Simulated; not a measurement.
# MoTe₂: band-structure calculation

- system: MoTe₂ (12 atoms in the cell)
- method: DFT PBEsol, scalar-relativistic, plane waves, PAW, no spin polarisation

The structure derives from an entry of the Crystallography Open Database.

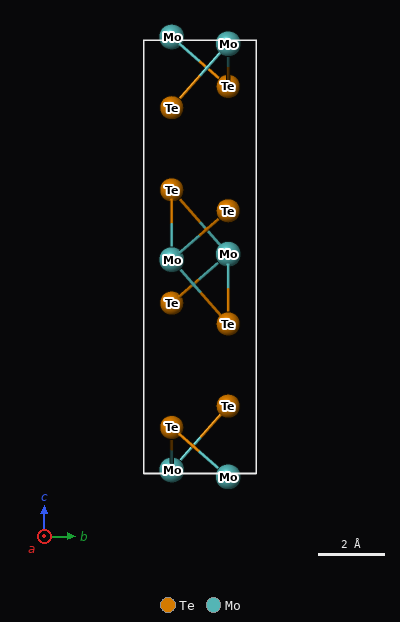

The structure as given in the input (ball-and-stick view of the cell of the calculation, along the a axis). An atom can appear more than once, as a periodic image.

**Input**
```yaml
crystal:
  lattice:
    - [6.3135588514, 0.0, -0.0029242552]
    - [0.0, 3.4381272072, 0.0]
    - [-0.9492162947, 0.0, 13.1927020932]
  atoms:
    - { symbol: Te, position: [0.5555880657, 0.75, 0.3452656362] }
    - { symbol: Te, position: [0.4444119343, 0.25, 0.6547343638] }
    - { symbol: Te, position: [0.5877523416, 0.25, 0.1061767881] }
    - { symbol: Te, position: [0.4122476584, 0.75, 0.8938232119] }
    - { symbol: Te, position: [0.0959623747, 0.75, 0.1554296955] }
    - { symbol: Te, position: [0.9040376253, 0.25, 0.8445703045] }
    - { symbol: Te, position: [0.0532228873, 0.25, 0.3933461356] }
    - { symbol: Te, position: [0.9467771127, 0.75, 0.6066538644] }
    - { symbol: Mo, position: [0.3194592526, 0.75, 0.5063390381] }
    - { symbol: Mo, position: [0.6805407474, 0.25, 0.4936609619] }
    - { symbol: Mo, position: [0.1824135542, 0.25, 0.0078960013] }
    - { symbol: Mo, position: [0.8175864458, 0.75, 0.9921039987] }
basis:
  ecutwfc: 420
kpoints:
  mp_grid: { grid: [6, 10, 4] }
  band_path:
    path:
      - [0.0, 0.0, 0.0]
      - [0.0, 0.5, 0.0]
      - [0.0, 0.5, 0.5]
      - [0.0, 0.0, 0.5]
      - [0.0, 0.0, 0.0]
      - [-0.5, 0.0, 0.5]
      - [-0.5, 0.5, 0.5]
      - [0.0, 0.5, 0.0]
      - [-0.5, 0.5, 0.0]
      - [-0.5, 0.0, 0.0]
      - [0.0, 0.0, 0.0]
    npoints: 12
hamiltonian:
  xc: pbesol
scf:
  occupations: { method: fermi_dirac, width: 0.1 }
  n_extra_bands: 6
output:
  forces: true
  stress: true
  eigenvalues: true
```

Machine: 8 threads of Intel Xeon @ 2.50GHz (Skylake/Cascade Lake), 189 GiB of memory available, shared host.

Command:
```bash
dft run input.yaml --threads 8 --pin off --max-ram 22528MiB --backend cpu --events-out ev --progress --plain --runs-dir out
```

**The program's output**
```
scf.n_extra_bands = 6 over 92 filled bands (N_el = 184.0): the run solves 98 bands
Engine: dft, x86_64-unknown-linux-gnu
Pseudopotentials: kind: paw
Pseudopotential: Te, paw, valence charge 16, recommended cutoff 420 eV (normal), Te.paw
Pseudopotential: Mo, paw, valence charge 14, recommended cutoff 420 eV (normal), Mo.paw
Functional definition: PBEsol
  exchange = pbesol_x
  correlation = pbesol_c
Crystal: 12 atoms, lattice volume = 286.362 Å³
Basis set: ecut = 420 eV, 5585 PW (Γ), exchange–correlation on 90×48×180 points (8 copies of the dense FFT grid, shifted against one another)
Bands: 98, of which v1, the nominal top of the filled ones, is band 92 counted from 1 (91 counted from 0)
Symmetry: 4 space group operations
Space group: P21/m (ITA 11), of the structure as read, at distance tolerance 6.6e-5 Å
k-points: 84 of 240
Non-local potential: Te, projectors of the file, l = 0: 2, l = 1: 2, l = 2: 2, l = 3: 2
Non-local potential: Mo, projectors of the file, l = 0: 3, l = 1: 2, l = 2: 2, l = 3: 1
PAW form: soft (Blöchl's): semilocal exchange-correlation on the pseudo side does not see the compensation charge
PAW frozen core: Te, regenerated for the run's functional, and the local potential with it (the file was generated under x = pbe(κ = 0.804, μ = 0.2195149727645171), c = pbe(β = 0.06672455060314922))
PAW frozen core: Mo, regenerated for the run's functional, and the local potential with it (the file was generated under x = pbe(κ = 0.804, μ = 0.2195149727645171), c = pbe(β = 0.06672455060314922))
PAW one-centre angular grid: Te, 590 points (default); XC on 64 Gauss nodes
PAW one-centre angular grid: Mo, 590 points (default); XC on 64 Gauss nodes
Initial density: superposition of atomic densities (neutral atoms: chi_scale 0, normalization atom), corrected by the library's trained network
Initial wavefunctions: pseudopotential atomic-orbital guess
Functional: x = pbesol(κ = 0.804, μ = 0.12345679012345678), c = pbesol(β = 0.046)
SCF iter   1: F=—  HF=-74805.232462 eV  |F-HF|=—  |Δ(HF+E_count)|=         —  Δρ=5.29e-3  dr2=7.09e-2  ethr=1.77e-3  ⟨swp⟩=6.0  Hψ=31312  notcnv=0
preconditioner: auto → Kerker (q_TF=auto, 2.534 Å⁻¹)  [metal: Δε(μ)=0.007 eV  Ē_g=5.892 eV  σ=0.100 eV  W_gap=0.02  n_scr=80 (ndim 8)  ℏωp=18.6 eV  f_vac=0.010  D(μ)=4.48/eV (n_scr^D=16)]
SCF iter   2: F=—  HF=-74805.228207 eV  |F-HF|=—  |Δ(HF+E_count)|=   4.25e-3  Δρ=2.66e-3  dr2=1.08e-2  ethr=3.85e-5  ⟨swp⟩=2.0  Hψ=13168  notcnv=0
SCF iter   3: F=—  HF=-74805.229155 eV  |F-HF|=—  |Δ(HF+E_count)|=   9.49e-4  Δρ=6.48e-4  dr2=7.40e-4  ethr=5.88e-6  ⟨swp⟩=2.7  Hψ=15454  notcnv=0
SCF iter   4: F=—  HF=-74805.229274 eV  |F-HF|=—  |Δ(HF+E_count)|=   1.18e-4  Δρ=1.13e-4  dr2=6.11e-5  ethr=4.02e-7  ⟨swp⟩=2.0  Hψ=10542  notcnv=0
SCF iter   5: F=—  HF=-74805.229240 eV  |F-HF|=—  |Δ(HF+E_count)|=   3.39e-5  Δρ=4.83e-5  dr2=1.56e-5  ethr=3.32e-8  ⟨swp⟩=3.0  Hψ=16541  notcnv=0
SCF iter   6: F=—  HF=-74805.229240 eV  |F-HF|=—  |Δ(HF+E_count)|=   9.27e-8  Δρ=1.37e-5  dr2=2.10e-6  ethr=8.48e-9  ⟨swp⟩=2.0  Hψ=10191  notcnv=0
SCF iter   7: F=—  HF=-74805.229240 eV  |F-HF|=—  |Δ(HF+E_count)|=   7.26e-9  Δρ=4.58e-6  dr2=1.84e-7  ethr=1.14e-9  ⟨swp⟩=2.0  Hψ=10498  notcnv=0
SCF iter   8: F=-74805.229240 eV  HF=-74805.229240 eV  |F-HF|=1.51e-8  |Δ(HF+E_count)|=   1.14e-8  Δρ=1.60e-6  dr2=2.26e-8  ethr=5.43e-11  ⟨swp⟩=5.0  Hψ=31887  notcnv=0
SCF 1 converged in 8 iterations: F = -74805.229240 eV  dr2 = 2.26e-8
  greatest PAW one-centre occupation: 0.999 electrons in one spin orbital (limit 2), on the Mo atom at site 11 (counted from 0), in its partial waves of l = 0
NSCF: frozen V_eff on 121 k-points
SCF converged after 8 iterations
Free energy (F): -74805.229240 eV
Harris-Foulkes:  -74805.229240 eV  (|F-HF|=1.51e-8)
Internal energy: -74805.080806 eV  (E = F + TS)
E sigma→0 (E₀):  -74805.155023 eV
Entropy (-TS):   -0.148433 eV (-12.369 meV/atom)
Fermi energy:    13.481510 eV
--- Per-component energies (eV) ---
  E_band       = -2166.179295
  E_kinetic    = 3227.985802
  E_local      = -13877.930617  (includes V_loc(G=0)·N_el)
  E_nonlocal   = -1879.045502
  E_hartree    = 7874.082262
  E_xc         = -1724.198938
  E_vxc        = -1757.478870  (∫ρ·V_xc dr)
  E_paw        = -49257.026945  (= ΣΔE_a)
  E_vpaw       = -3627.879789  (= ΣTr[D̂ρ^β])
  E_aug_tail   = -0.001346  (compensation charges beyond the density's cutoff)
  E_ewald      = -19172.781242
  E_core_change = 3.835719  (= ΣΔE_core)
  E_smearing   = -0.148433  (= −TS)
  E_closure    = -0.000000  (closes the sum)
  Σ components = -74805.229240   (vs F -74805.229240, Δ=0.00e0)
--- Forces (eV/Å), atoms counted from 1 ---
  atom   1  Te    -0.00087809    -0.00000000     0.00004478
  atom   2  Te     0.00087809     0.00000000    -0.00004478
  atom   3  Te    -0.00048502    -0.00000000     0.00050120
  atom   4  Te     0.00048502     0.00000000    -0.00050120
  atom   5  Te    -0.00012630    -0.00000000    -0.00090338
  atom   6  Te     0.00012630     0.00000000     0.00090338
  atom   7  Te    -0.00040247    -0.00000000     0.00013397
  atom   8  Te     0.00040247     0.00000000    -0.00013397
  atom   9  Mo    -0.00013784    -0.00000000    -0.00038485
  atom  10  Mo     0.00013784     0.00000000     0.00038485
  atom  11  Mo    -0.00022628     0.00000000    -0.00006657
  atom  12  Mo     0.00022628    -0.00000000     0.00006657
  max |Σ_I F_I| component: 1.63e-19 eV/Å
--- Stress (GPa, compression-positive) ---
        1.496010      -0.000000       0.001472
       -0.000000       1.499300       0.000000
        0.001472       0.000000       1.498170
  P = ⅓ Tr σ = 1.4978 GPa (14.978 kbar)
--- Band table (eV; the first three rows and the last of 84) ---
  k-point 0: bands = ["-47.5175", "-47.5067", "-47.4529", "-47.4421", "-23.6009", "-23.5923", "-23.5861", "-23.5852", "-23.5813", "-23.5726", "-23.5648", "-23.5643", "-23.5591", "-23.5531", "-23.5524", "-23.5513", "-23.5422", "-23.5394", "-23.5350", "-23.5330", "-23.5318", "-23.5307", "-23.5301", "-23.5291", "-23.5275", "-23.5242", "-23.5167", "-23.5156", "-23.5122", "-23.5106", "-23.5075", "-23.5046", "-23.5042", "-23.4999", "-23.4810", "-23.4809", "-23.4723", "-23.4683", "-23.4646", "-23.4598", "-23.4490", "-23.4398", "-23.4323", "-23.4272", "-21.8173", "-21.8080", "-21.7027", "-21.6968", "-21.6911", "-21.6866", "-21.5448", "-21.5296", "-21.5250", "-21.5147", "-21.3776", "-21.3646", "-0.1269", "0.3653", "0.8160", "1.6304", "1.8188", "2.0624", "2.1207", "2.4557", "7.1778", "7.2891", "7.6475", "8.0021", "8.6545", "8.9188", "8.9434", "9.2130", "9.6589", "10.6965", "10.7588", "10.8270", "10.8787", "10.9107", "11.1038", "11.2627", "11.4948", "11.5814", "11.9063", "12.1359", "12.3445", "12.6467", "12.8316", "12.9692", "13.0894", "13.2610", "13.6173", "13.8577", "13.8892", "14.1653", "14.3091", "14.4546", "14.4547", "15.2335"]
  k-point 1: bands = ["-47.5175", "-47.5067", "-47.4529", "-47.4421", "-23.6009", "-23.5923", "-23.5861", "-23.5852", "-23.5812", "-23.5726", "-23.5647", "-23.5643", "-23.5592", "-23.5531", "-23.5524", "-23.5513", "-23.5422", "-23.5393", "-23.5353", "-23.5332", "-23.5315", "-23.5307", "-23.5298", "-23.5291", "-23.5275", "-23.5242", "-23.5167", "-23.5156", "-23.5122", "-23.5106", "-23.5076", "-23.5047", "-23.5042", "-23.4999", "-23.4810", "-23.4809", "-23.4723", "-23.4683", "-23.4646", "-23.4598", "-23.4490", "-23.4398", "-23.4323", "-23.4272", "-21.8173", "-21.8080", "-21.7027", "-21.6968", "-21.6911", "-21.6866", "-21.5448", "-21.5296", "-21.5250", "-21.5147", "-21.3776", "-21.3646", "-0.0836", "0.2301", "0.9973", "1.5532", "1.8217", "1.9123", "2.2685", "2.4388", "7.2217", "7.4258", "7.5384", "8.0816", "8.4308", "8.5881", "9.0086", "9.5416", "9.7695", "10.7500", "10.7775", "10.8336", "10.8693", "10.8893", "10.9171", "11.3471", "11.4200", "11.6057", "11.9121", "12.0761", "12.4062", "12.6835", "12.7793", "12.8183", "13.2928", "13.3343", "13.5438", "13.8367", "13.8950", "14.0660", "14.3285", "14.4398", "14.6555", "15.2541"]
  k-point 2: bands = ["-47.5175", "-47.5067", "-47.4529", "-47.4421", "-23.6009", "-23.5923", "-23.5861", "-23.5852", "-23.5812", "-23.5726", "-23.5647", "-23.5643", "-23.5592", "-23.5532", "-23.5523", "-23.5513", "-23.5421", "-23.5393", "-23.5356", "-23.5334", "-23.5313", "-23.5307", "-23.5295", "-23.5292", "-23.5275", "-23.5242", "-23.5167", "-23.5156", "-23.5122", "-23.5106", "-23.5076", "-23.5047", "-23.5042", "-23.4999", "-23.4810", "-23.4809", "-23.4723", "-23.4683", "-23.4646", "-23.4598", "-23.4490", "-23.4398", "-23.4323", "-23.4272", "-21.8173", "-21.8080", "-21.7027", "-21.6968", "-21.6911", "-21.6866", "-21.5448", "-21.5296", "-21.5250", "-21.5147", "-21.3776", "-21.3646", "0.0306", "0.0546", "1.2944", "1.3150", "1.8356", "1.8413", "2.3776", "2.3850", "7.3208", "7.3856", "7.7779", "7.8364", "8.2835", "8.4804", "9.0907", "9.4822", "10.2166", "10.4596", "10.8204", "10.8271", "10.8508", "10.8658", "11.0838", "11.1431", "11.4517", "11.6499", "11.9072", "12.0180", "12.5197", "12.6164", "12.7360", "12.7901", "13.3831", "13.4120", "13.6053", "13.7257", "13.8749", "13.9949", "14.3567", "14.4162", "14.9159", "15.2223"]
  k-point 83: bands = ["-47.4786", "-47.4786", "-47.4678", "-47.4678", "-23.6032", "-23.6032", "-23.5817", "-23.5817", "-23.5684", "-23.5684", "-23.5650", "-23.5650", "-23.5496", "-23.5496", "-23.5457", "-23.5457", "-23.5437", "-23.5437", "-23.5398", "-23.5398", "-23.5290", "-23.5290", "-23.5226", "-23.5226", "-23.5214", "-23.5214", "-23.5162", "-23.5162", "-23.5138", "-23.5138", "-23.5060", "-23.5060", "-23.4931", "-23.4931", "-23.4826", "-23.4826", "-23.4750", "-23.4750", "-23.4608", "-23.4608", "-23.4427", "-23.4427", "-23.4283", "-23.4283", "-21.8442", "-21.8442", "-21.8340", "-21.8340", "-21.6163", "-21.6163", "-21.6049", "-21.6049", "-21.4390", "-21.4390", "-21.4256", "-21.4256", "2.1964", "2.1964", "2.3318", "2.3318", "2.5531", "2.5531", "2.6531", "2.6531", "7.1941", "7.1941", "7.2965", "7.2965", "8.1899", "8.1899", "8.3647", "8.3647", "9.6131", "9.6131", "9.8750", "9.8750", "10.5694", "10.5694", "10.6956", "10.6956", "11.0503", "11.0503", "11.0712", "11.0712", "11.4226", "11.4226", "11.5518", "11.5518", "12.3080", "12.3080", "12.4183", "12.4183", "14.4752", "14.4752", "14.5101", "14.5101", "15.0784", "15.0784"]
```

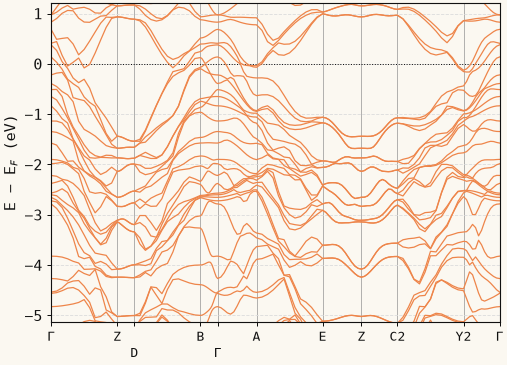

Band structure along Γ–Z–D–B–Γ–A–E–Z–C2–Y2–Γ, with energies from the Fermi level. Bands cross the Fermi level: a metal at this level of theory.

**Summary**

| quantity | value |
| --- | --- |
| outcome | converged |
| space group (tolerance 0.01 Å) | P2₁/m (11) |
| electrons treated | 184 |
| free energy | −74805.2292 eV |
| Fermi energy | 13.482 eV |
| gap on the k-point mesh | none (metallic) |
| pressure | 1.50 GPa |
| largest force (length of the vector) | 0.001 eV/Å |
| wall time | 55 s (CPU time 6.9 min) |
| peak memory | 2.4 GiB |

Results for this metal are sensitive to the k-point mesh.
